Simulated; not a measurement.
# Re: energy over the lattice constants a and c

Aim: map the energy of Re (P6_3/mmc, No. 194; 2 atoms in the cell) over two coordinates, and find its wells, ridges and stiffness.

Computed with an electronic-structure code (DFT PBE, scalar-relativistic, plane waves, PAW, unless a step's input says otherwise).

18 further runs of the same task are left out: 18 set aside as unsound or not needed.

## (1) The system as given

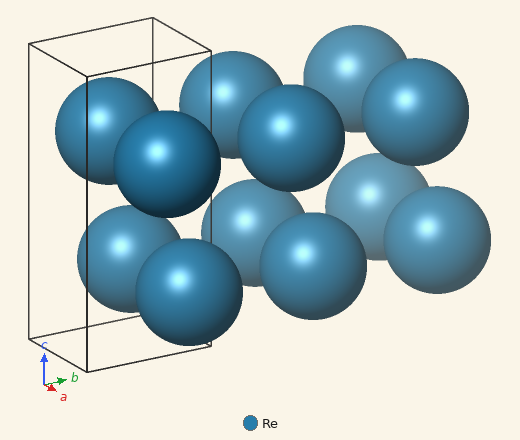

Start, viewed slightly off an axis; rhenium blue. 2×3×1 cells are drawn.

Structure file:

```xyz
2
Lattice="2.7748 0.0000 0.0000 -1.3874 2.4031 0.0000 0.0000 0.0000 4.4842" Properties=species:S:1:pos:R:3 pbc="T T T"
Re    0.0000    1.6020    1.1211
Re    1.3874    0.8010    3.3632
```

It goes back to an entry of the Materials Project.

It is the result of an earlier relaxation at this level (volume 14.95 Å³/atom; gap on the mesh: none (metal)).

## (2) Plan of the scan

The energy is mapped over the lattice constants a and c of the conventional cell.

First coordinate, lattice constant a (and b): 7 values from 2.636 to 2.914 Å. Second coordinate, lattice constant c: 7 values from 3.946 to 5.022 Å.

Nothing else is relaxed (symmetry fixes all fractional coordinates). Energies count from the relaxed crystal. Points are written as (first, second).

Below, 8 of the grid's runs; all are launched alike.

## (3) Point (2.729 Å, 3.946 Å)

File input.yaml:

```yaml
crystal:
  lattice:
    - [2.7286, 0.0, 0.0]
    - [-1.3643, 2.3630369168, 0.0]
    - [0.0, 0.0, 3.9461]
  atoms:
    - { symbol: Re, position: [0.3333333333, 0.6666666667, 0.25] }
    - { symbol: Re, position: [0.6666666667, 0.3333333333, 0.75] }
basis:
  ecutwfc: 420
kpoints:
  mp_grid: { grid: [18, 18, 10] }
hamiltonian:
  xc: pbe
  pseudopotentials: { kind: paw }
scf:
  occupations: { method: gaussian, width: 0.15 }
output:
  forces: true
  stress: true
  eigenvalues: true
```

On the command line:

```
$ dft run input.yaml --threads 1 --pin off --max-ram 2048MiB --backend cpu --events-out ev --progress --plain --runs-dir out
```

The log of the run, cut to the lines that bear on the results:

```text
Warning: RAYON_NUM_THREADS=1 ignored (pool sized by the plan → 1); use --threads N
[...]
Pseudopotentials: kind: paw
Pseudopotential: Re, paw, valence charge 15, recommended cutoff 420 eV (normal), Re.paw
Functional definition: PBE
[...]
Crystal: 2 atoms, lattice volume = 25.444 Å³
Basis set: ecut = 420 eV, 487 PW (Γ), exchange–correlation on 40×40×54 points (8 copies of the dense FFT grid, shifted against one another)
Bands: 19, of which v1, the nominal top of the filled ones, is band 15 counted from 1 (14 counted from 0)
Symmetry: 24 space group operations
Space group: P63/mmc (ITA 194), of the structure as read, at distance tolerance 2.9e-5 Å
k-points: 222 of 3240
[...]
SCF iter   1: F=—  HF=-21734.721134 eV  |F-HF|=—  |Δ(HF+E_count)|=         —  Δρ=9.25e-3  dr2=6.03e-3  ethr=1.77e-3  ⟨swp⟩=5.1  Hψ=19586  notcnv=0
[...]
SCF iter   6: F=-21734.724696 eV  HF=-21734.724696 eV  |F-HF|=1.89e-10  |Δ(HF+E_count)|=   1.83e-8  Δρ=1.62e-6  dr2=1.47e-10  ethr=4.17e-11  ⟨swp⟩=1.5  Hψ=13432  notcnv=0
[...]
SCF converged after 6 iterations
Free energy (F): -21734.724696 eV
[...]
E sigma→0 (E₀):  -21734.712973 eV
Entropy (-TS):   -0.023446 eV (-11.723 meV/atom)
Fermi energy:    28.397406 eV
[...]
--- Forces (eV/Å), atoms counted from 1 ---
  atom   1  Re    -0.00000000     0.00000000     0.00000000
  atom   2  Re     0.00000000    -0.00000000     0.00000000
[...]
--- Stress (GPa, compression-positive) ---
       67.109729      -0.000000       0.000000
        0.000000      67.109729       0.000000
        0.000000       0.000000     133.240080
  P = ⅓ Tr σ = 89.1532 GPa (891.532 kbar)
--- Band table (eV; the first three rows and the last of 222) ---
  k-point 0: bands = ["-51.3757", "-51.0240", "-14.5434", "-12.9444", "-12.9444", "-12.4750", "-12.4750", "-12.0955", "17.5618", "20.5202", "25.9987", "25.9987", "27.2885", "27.2885", "27.4800", "27.4800", "27.9211", "30.9438", "32.2489"]
[...]
```

Run time: 8.1 s. Hardware: 1 thread of Arm Neoverse N1, shared host; peak memory 0.35 GiB.

That is 719 meV/atom from the zero.

## (4) The run at (2.914 Å, 3.946 Å)

input.yaml, as its differences from that of step 3:

```diff
@@ -2,4 +2,4 @@
   lattice:
-    - [2.7286, 0.0, 0.0]
-    - [-1.3643, 2.3630369168, 0.0]
+    - [2.9136, 0.0, 0.0]
+    - [-1.4568, 2.5232516165, 0.0]
     - [0.0, 0.0, 3.9461]
```

On the command line:

```
$ dft run input.yaml --threads 1 --pin off --max-ram 2048MiB --backend cpu --events-out ev --progress --plain --runs-dir out
```

The log of the run, cut to the lines that bear on the results:

```text
[...]
SCF converged after 6 iterations
Free energy (F): -21735.405741 eV
[...]
E sigma→0 (E₀):  -21735.391776 eV
Entropy (-TS):   -0.027930 eV (-13.965 meV/atom)
Fermi energy:    24.590696 eV
[...]
--- Forces (eV/Å), atoms counted from 1 ---
  atom   1  Re     0.00000000    -0.00000000     0.00000000
  atom   2  Re    -0.00000000     0.00000000     0.00000000
[...]
--- Stress (GPa, compression-positive) ---
        2.525427      -0.000000       0.000000
        0.000000       2.525427       0.000000
        0.000000       0.000000      60.872540
  P = ⅓ Tr σ = 21.9745 GPa (219.745 kbar)
--- Band table (eV; the first three rows and the last of 222) ---
  k-point 0: bands = ["-55.3124", "-55.0636", "-18.0408", "-17.0883", "-17.0883", "-16.6664", "-16.6664", "-16.2633", "14.4823", "17.6975", "22.3657", "22.3657", "23.0438", "23.0438", "23.7930", "23.7930", "24.9144", "27.3130", "27.7893"]
[...]
```

It took 9.6 s on 1 thread of Arm Neoverse N1, shared host; peak memory 0.36 GiB.

Energy on the map's scale: 378 meV/atom.

## (5) Point (2.914 Å, 4.664 Å)

input.yaml, as its differences from that of step 4:

```diff
@@ -4,3 +4,3 @@
     - [-1.4568, 2.5232516165, 0.0]
-    - [0.0, 0.0, 3.9461]
+    - [0.0, 0.0, 4.6636]
   atoms:
```

On the command line:

```
$ dft run input.yaml --threads 1 --pin off --max-ram 2048MiB --backend cpu --events-out ev --progress --plain --runs-dir out
```

The log of the run, cut to the lines that bear on the results:

```text
[...]
SCF converged after 6 iterations
Free energy (F): -21735.593382 eV
[...]
E sigma→0 (E₀):  -21735.581906 eV
Entropy (-TS):   -0.022952 eV (-11.476 meV/atom)
Fermi energy:    19.989590 eV
[...]
--- Forces (eV/Å), atoms counted from 1 ---
  atom   1  Re     0.00000000     0.00000000     0.00000000
  atom   2  Re     0.00000000    -0.00000000     0.00000000
[...]
--- Stress (GPa, compression-positive) ---
      -37.073387      -0.000000       0.000000
       -0.000000     -37.073387       0.000000
        0.000000       0.000000     -35.331557
  P = ⅓ Tr σ = -36.4928 GPa (-364.928 kbar)
--- Band table (eV; the first three rows and the last of 222) ---
  k-point 0: bands = ["-59.8967", "-59.8337", "-22.0813", "-21.4761", "-21.4761", "-21.3639", "-21.3639", "-21.3272", "11.1456", "14.4174", "18.7632", "18.7632", "18.8531", "19.4386", "19.4386", "20.1151", "20.1151", "20.4644", "22.7330"]
[...]
```

Run time: 11 s. Hardware: 1 thread of Arm Neoverse N1, shared host; peak memory 0.37 GiB.

Energy on the map's scale: 284 meV/atom.

## (6) Grid point (2.821 Å, 4.484 Å)

input.yaml, as its differences from that of step 5:

```diff
@@ -2,5 +2,5 @@
   lattice:
-    - [2.9136, 0.0, 0.0]
-    - [-1.4568, 2.5232516165, 0.0]
-    - [0.0, 0.0, 4.6636]
+    - [2.8211, 0.0, 0.0]
+    - [-1.41055, 2.4431442666, 0.0]
+    - [0.0, 0.0, 4.4842238099]
   atoms:
```

On the command line:

```
$ dft run input.yaml --threads 1 --pin off --max-ram 2048MiB --backend cpu --events-out ev --progress --plain --runs-dir out
```

The log of the run, cut to the lines that bear on the results:

```text
Warning: RAYON_NUM_THREADS=1 ignored (pool sized by the plan → 1); use --threads N
[...]
Pseudopotentials: kind: paw
Pseudopotential: Re, paw, valence charge 15, recommended cutoff 420 eV (normal), Re.paw
Functional definition: PBE
[...]
Crystal: 2 atoms, lattice volume = 30.907 Å³
Basis set: ecut = 420 eV, 603 PW (Γ), exchange–correlation on 40×40×60 points (8 copies of the dense FFT grid, shifted against one another)
Bands: 19, of which v1, the nominal top of the filled ones, is band 15 counted from 1 (14 counted from 0)
Symmetry: 24 space group operations
Space group: P63/mmc (ITA 194), of the structure as read, at distance tolerance 3.1e-5 Å
k-points: 222 of 3240
[...]
SCF iter   1: F=—  HF=-21736.115831 eV  |F-HF|=—  |Δ(HF+E_count)|=         —  Δρ=7.57e-3  dr2=6.28e-3  ethr=1.77e-3  ⟨swp⟩=5.0  Hψ=18312  notcnv=0
[...]
SCF iter   6: F=-21736.119807 eV  HF=-21736.119807 eV  |F-HF|=4.73e-11  |Δ(HF+E_count)|=   3.94e-9  Δρ=2.87e-6  dr2=7.90e-10  ethr=5.93e-11  ⟨swp⟩=1.8  Hψ=13508  notcnv=0
[...]
SCF converged after 6 iterations
Free energy (F): -21736.119807 eV
[...]
E sigma→0 (E₀):  -21736.109315 eV
Entropy (-TS):   -0.020984 eV (-10.492 meV/atom)
Fermi energy:    22.621739 eV
[...]
--- Forces (eV/Å), atoms counted from 1 ---
  atom   1  Re     0.00000000     0.00000000     0.00000000
  atom   2  Re     0.00000000    -0.00000000    -0.00000000
[...]
--- Stress (GPa, compression-positive) ---
      -13.013931       0.000000       0.000000
        0.000000     -13.013931      -0.000000
        0.000000      -0.000000      -7.119477
  P = ⅓ Tr σ = -11.0491 GPa (-110.491 kbar)
--- Band table (eV; the first three rows and the last of 222) ---
  k-point 0: bands = ["-57.1588", "-57.0533", "-19.5647", "-18.6923", "-18.6923", "-18.5289", "-18.5289", "-18.4646", "13.1119", "16.3927", "21.1682", "21.1682", "21.3758", "21.9865", "21.9865", "22.7070", "22.7070", "23.3308", "25.8053"]
[...]
```

Wall time 9.9 s (1 thread of Arm Neoverse N1, shared host); peak memory 0.36 GiB.

Energy on the map's scale: 21 meV/atom.

## (7) The run at (2.682 Å, 3.946 Å)

input.yaml, as its differences from that of step 6:

```diff
@@ -2,5 +2,5 @@
   lattice:
-    - [2.8211, 0.0, 0.0]
-    - [-1.41055, 2.4431442666, 0.0]
-    - [0.0, 0.0, 4.4842238099]
+    - [2.6823, 0.0, 0.0]
+    - [-1.34115, 2.3229399406, 0.0]
+    - [0.0, 0.0, 3.9461]
   atoms:
```

On the command line:

```
$ dft run input.yaml --threads 1 --pin off --max-ram 2048MiB --backend cpu --events-out ev --progress --plain --runs-dir out
```

The log of the run, cut to the lines that bear on the results:

```text
[...]
SCF converged after 6 iterations
Free energy (F): -21734.302566 eV
[...]
E sigma→0 (E₀):  -21734.290928 eV
Entropy (-TS):   -0.023276 eV (-11.638 meV/atom)
Fermi energy:    29.470540 eV
[...]
--- Forces (eV/Å), atoms counted from 1 ---
  atom   1  Re    -0.00000000     0.00000000     0.00000000
  atom   2  Re     0.00000000    -0.00000000     0.00000000
[...]
--- Stress (GPa, compression-positive) ---
       91.577752      -0.000000       0.000000
        0.000000      91.577752       0.000000
        0.000000       0.000000     156.564779
  P = ⅓ Tr σ = 113.2401 GPa (1132.401 kbar)
--- Band table (eV; the first three rows and the last of 222) ---
  k-point 0: bands = ["-50.2800", "-49.8969", "-13.5762", "-11.7681", "-11.7681", "-11.2884", "-11.2884", "-10.9270", "18.4515", "21.3265", "27.0162", "27.0162", "28.5041", "28.5041", "28.5091", "28.5091", "28.7201", "31.9898", "33.5118"]
[...]
```

Wall time 8.1 s (1 thread of Arm Neoverse N1, shared host); peak memory 0.34 GiB.

Energy on the map's scale: 930 meV/atom.

## (8) Grid point (2.729 Å, 4.843 Å)

input.yaml, as its differences from that of step 7:

```diff
@@ -2,5 +2,5 @@
   lattice:
-    - [2.6823, 0.0, 0.0]
-    - [-1.34115, 2.3229399406, 0.0]
-    - [0.0, 0.0, 3.9461]
+    - [2.7286, 0.0, 0.0]
+    - [-1.3643, 2.3630369168, 0.0]
+    - [0.0, 0.0, 4.843]
   atoms:
```

On the command line:

```
$ dft run input.yaml --threads 1 --pin off --max-ram 2048MiB --backend cpu --events-out ev --progress --plain --runs-dir out
```

The log of the run, cut to the lines that bear on the results:

```text
Warning: RAYON_NUM_THREADS=1 ignored (pool sized by the plan → 1); use --threads N
[...]
Pseudopotentials: kind: paw
Pseudopotential: Re, paw, valence charge 15, recommended cutoff 420 eV (normal), Re.paw
Functional definition: PBE
[...]
Crystal: 2 atoms, lattice volume = 31.227 Å³
Basis set: ecut = 420 eV, 623 PW (Γ), exchange–correlation on 40×40×72 points (8 copies of the dense FFT grid, shifted against one another)
Bands: 19, of which v1, the nominal top of the filled ones, is band 15 counted from 1 (14 counted from 0)
Symmetry: 24 space group operations
Space group: P63/mmc (ITA 194), of the structure as read, at distance tolerance 3.1e-5 Å
k-points: 222 of 3240
[...]
SCF iter   1: F=—  HF=-21735.864263 eV  |F-HF|=—  |Δ(HF+E_count)|=         —  Δρ=6.67e-3  dr2=3.95e-3  ethr=1.77e-3  ⟨swp⟩=5.0  Hψ=18460  notcnv=0
[...]
SCF iter   6: F=-21735.868041 eV  HF=-21735.868041 eV  |F-HF|=5.09e-11  |Δ(HF+E_count)|=   4.69e-9  Δρ=1.72e-6  dr2=6.28e-10  ethr=1.29e-10  ⟨swp⟩=2.1  Hψ=13418  notcnv=0
[...]
SCF converged after 6 iterations
Free energy (F): -21735.868041 eV
[...]
E sigma→0 (E₀):  -21735.857040 eV
Entropy (-TS):   -0.022003 eV (-11.002 meV/atom)
Fermi energy:    22.547153 eV
[...]
--- Forces (eV/Å), atoms counted from 1 ---
  atom   1  Re    -0.00000000     0.00000000     0.00000000
  atom   2  Re    -0.00000000    -0.00000000     0.00000000
[...]
--- Stress (GPa, compression-positive) ---
        1.345107       0.000000       0.000000
        0.000000       1.345107      -0.000000
        0.000000      -0.000000     -36.248377
  P = ⅓ Tr σ = -11.1861 GPa (-111.861 kbar)
--- Band table (eV; the first three rows and the last of 222) ---
  k-point 0: bands = ["-57.4440", "-57.3835", "-19.7683", "-18.9730", "-18.7903", "-18.7903", "-18.7063", "-18.7063", "12.9138", "15.9421", "19.9222", "21.0907", "21.0907", "21.6234", "21.6234", "21.9503", "23.3844", "23.3844", "25.5646"]
[...]
```

Run time: 9 s. Hardware: 1 thread of Arm Neoverse N1, shared host; peak memory 0.37 GiB.

That is 147 meV/atom from the zero.

## (9) Point (2.682 Å, 4.125 Å)

input.yaml, as its differences from that of step 8:

```diff
@@ -2,5 +2,5 @@
   lattice:
-    - [2.7286, 0.0, 0.0]
-    - [-1.3643, 2.3630369168, 0.0]
-    - [0.0, 0.0, 4.843]
+    - [2.6823, 0.0, 0.0]
+    - [-1.34115, 2.3229399406, 0.0]
+    - [0.0, 0.0, 4.1255]
   atoms:
```

On the command line:

```
$ dft run input.yaml --threads 1 --pin off --max-ram 2048MiB --backend cpu --events-out ev --progress --plain --runs-dir out
```

The log of the run, cut to the lines that bear on the results:

```text
[...]
SCF converged after 6 iterations
Free energy (F): -21735.193445 eV
[...]
E sigma→0 (E₀):  -21735.184007 eV
Entropy (-TS):   -0.018876 eV (-9.438 meV/atom)
Fermi energy:    27.963513 eV
[...]
--- Forces (eV/Å), atoms counted from 1 ---
  atom   1  Re    -0.00000000     0.00000000     0.00000000
  atom   2  Re     0.00000000    -0.00000000     0.00000000
[...]
--- Stress (GPa, compression-positive) ---
       66.789686       0.000000       0.000000
       -0.000000      66.789686       0.000000
        0.000000       0.000000      99.935769
  P = ⅓ Tr σ = 77.8384 GPa (778.384 kbar)
--- Band table (eV; the first three rows and the last of 222) ---
  k-point 0: bands = ["-51.7013", "-51.4296", "-14.7346", "-13.1348", "-13.1348", "-12.7930", "-12.7930", "-12.5841", "17.2805", "20.3406", "25.8912", "25.8912", "26.7415", "27.1082", "27.1082", "27.6395", "27.6395", "29.6951", "31.9480"]
[...]
```

Wall time 8.6 s (1 thread of Arm Neoverse N1, shared host); peak memory 0.35 GiB.

That is 484 meV/atom from the zero.

## (10) Grid point (2.682 Å, 4.843 Å)

input.yaml, as its differences from that of step 9:

```diff
@@ -4,3 +4,3 @@
     - [-1.34115, 2.3229399406, 0.0]
-    - [0.0, 0.0, 4.1255]
+    - [0.0, 0.0, 4.843]
   atoms:
```

On the command line:

```
$ dft run input.yaml --threads 1 --pin off --max-ram 2048MiB --backend cpu --events-out ev --progress --plain --runs-dir out
```

The log of the run, cut to the lines that bear on the results:

```text
[...]
SCF converged after 6 iterations
Free energy (F): -21735.805249 eV
[...]
E sigma→0 (E₀):  -21735.793913 eV
Entropy (-TS):   -0.022672 eV (-11.336 meV/atom)
Fermi energy:    23.514881 eV
[...]
--- Forces (eV/Å), atoms counted from 1 ---
  atom   1  Re     0.00000000     0.00000000     0.00000000
  atom   2  Re     0.00000000    -0.00000000     0.00000000
[...]
--- Stress (GPa, compression-positive) ---
       18.406281      -0.000000       0.000000
       -0.000000      18.406281       0.000000
        0.000000       0.000000     -32.028588
  P = ⅓ Tr σ = 1.5947 GPa (15.947 kbar)
--- Band table (eV; the first three rows and the last of 222) ---
  k-point 0: bands = ["-56.4967", "-56.4313", "-18.8799", "-18.0256", "-17.7692", "-17.7692", "-17.6845", "-17.6845", "13.6143", "16.5974", "20.5362", "21.9551", "21.9551", "22.4789", "22.4789", "22.7439", "24.5050", "24.5050", "26.6700"]
[...]
```

Wall time 8.9 s (1 thread of Arm Neoverse N1, shared host); peak memory 0.36 GiB.

That is 178 meV/atom from the zero.

## (11) All points together

49 points were computed. Energies in meV/atom, from the relaxed crystal:

```tsv
lattice constant c (Å) ↓, lattice constant a (and b) (Å) →	2.636	2.682	2.729	2.775	2.821	2.867	2.914
5.022	383	313	300	337	414	527	668
4.843	269	178	147	167	229	327	456
4.664	213	99	46	46	90	172	284
4.484	244	102	24	0	21	80	171
4.305	395	220	109	53	43	72	134
4.125	703	484	330	233	182	171	195
3.946	1206	930	719	566	462	402	378
```

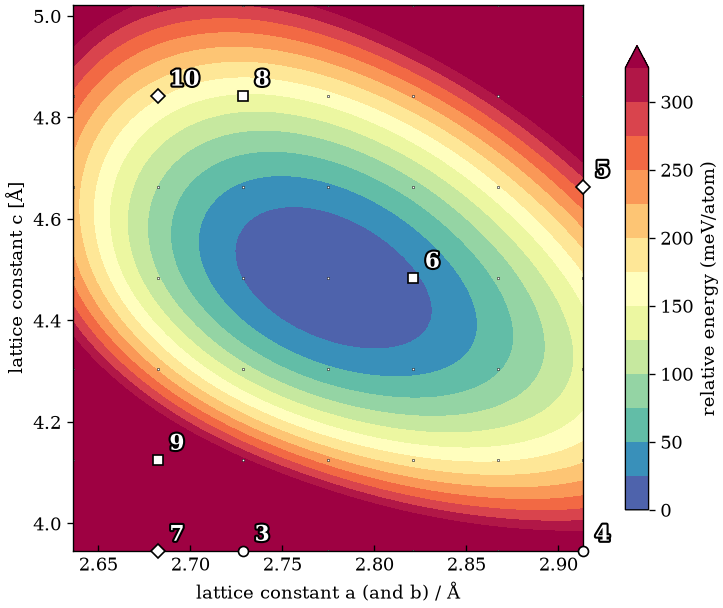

The map; numbers mark the steps of this session that print a point's run. The picture shows filled contours, dots at the grid points, one colour for all values above the top of the scale.

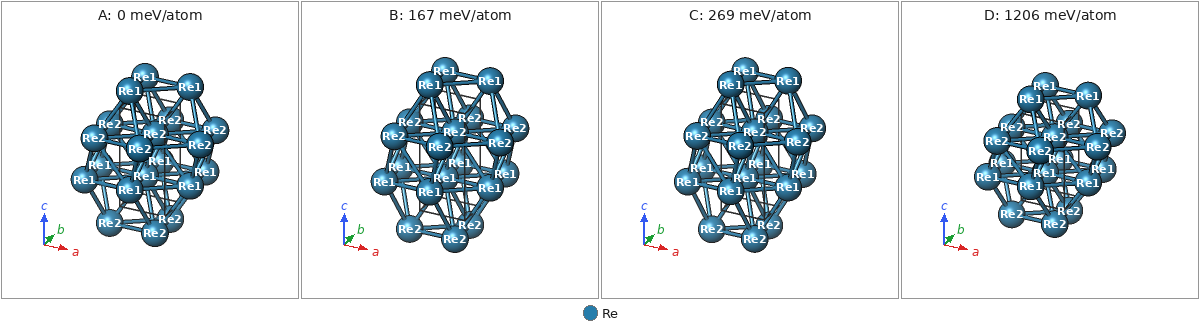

Structures on the grid, at one scale: A at (2.775 Å, 4.484 Å); B at (2.775 Å, 4.843 Å); C at (2.636 Å, 4.843 Å); D at (2.636 Å, 3.946 Å).

On the same grid, pressure (GPa):

```tsv
lattice constant c (Å) ↓, lattice constant a (and b) (Å) →	2.636	2.682	2.729	2.775	2.821	2.867	2.914
5.022	7	−7	−18	−28	−36	−42	−46
4.843	17	2	−11	−22	−30	−37	−43
4.664	30	13	−1	−13	−22	−30	−36
4.484	48	29	13	0	−11	−20	−28
4.305	72	50	32	17	4	−7	−15
4.125	102	78	57	40	24	12	1
3.946	141	113	89	68	50	35	22
```

## (12) Summary of results

| quantity | value |
| --- | --- |
| lowest point | (2.775 Å, 4.484 Å), 0 meV/atom |
| highest computed point | (2.636 Å, 3.946 Å), 1206 meV/atom above the lowest |
| pressure (GPa) | −46 at (2.914 Å, 5.022 Å) to 141 at (2.636 Å, 3.946 Å); 0 at the lowest point |
| time for all points | 8.1 min on 1 thread, shared host |

**Reading.** The lowest computed point is at (2.775 Å, 4.484 Å), which is the relaxed crystal itself. The grid shows no other well, apart from its symmetry copies. The highest computed point, (2.636 Å, 3.946 Å), lies 1206 meV/atom above the lowest. Round the minimum the valley is somewhat tilted: raising lattice constant a (and b) shifts the best value of lattice constant c downwards (coupling k₁₂/√(k₁₁k₂₂) about 0.4). Spin-orbit coupling is left out for Re.
